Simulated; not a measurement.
# Neighbours in Sn, shell by shell

Sn, cubic, space group Fd3̄m (No. 227); a = 6.473 Å. This is the relaxed structure, by LDA.

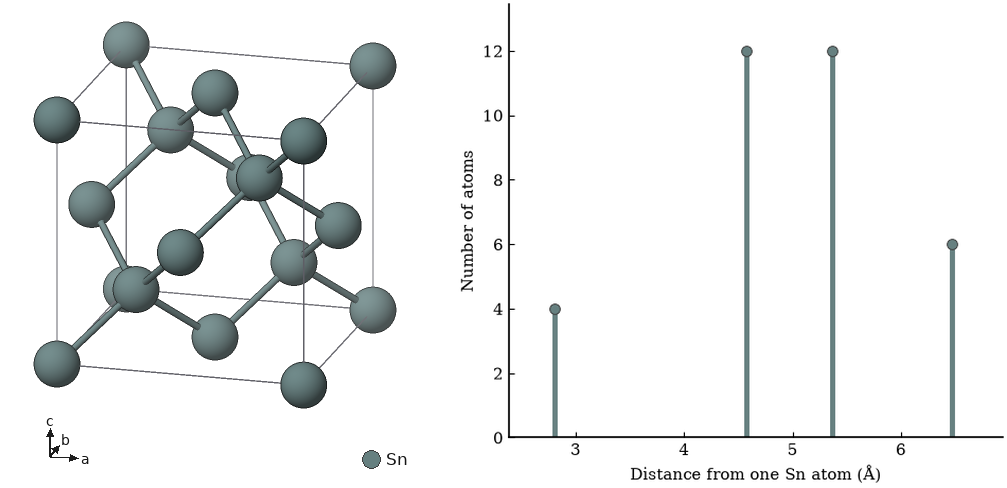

Counting outward from one Sn, the atoms come in shells: 4 Sn at 2.80 Å, 12 Sn at 4.58 Å, 12 Sn at 5.37 Å and 6 Sn at 6.47 Å. Four nearest neighbours, twelve at 1.63 and twelve at 1.91 times their distance mark the diamond lattice. A pair distribution function has its peaks at these distances, each broadened by the atoms' motion.

| distance (Å) | element | atoms |
| --- | --- | --- |
| 2.803 | Sn | 4 |
| 4.577 | Sn | 12 |
| 5.368 | Sn | 12 |
| 6.473 | Sn | 6 |

Cost of the run (cell relaxation, LDA, Sn, 2 atoms, k-mesh 12×12×12, cutoff 420 eV): 2.1 s of wall time on 4 threads of Arm Neoverse V2, shared host.
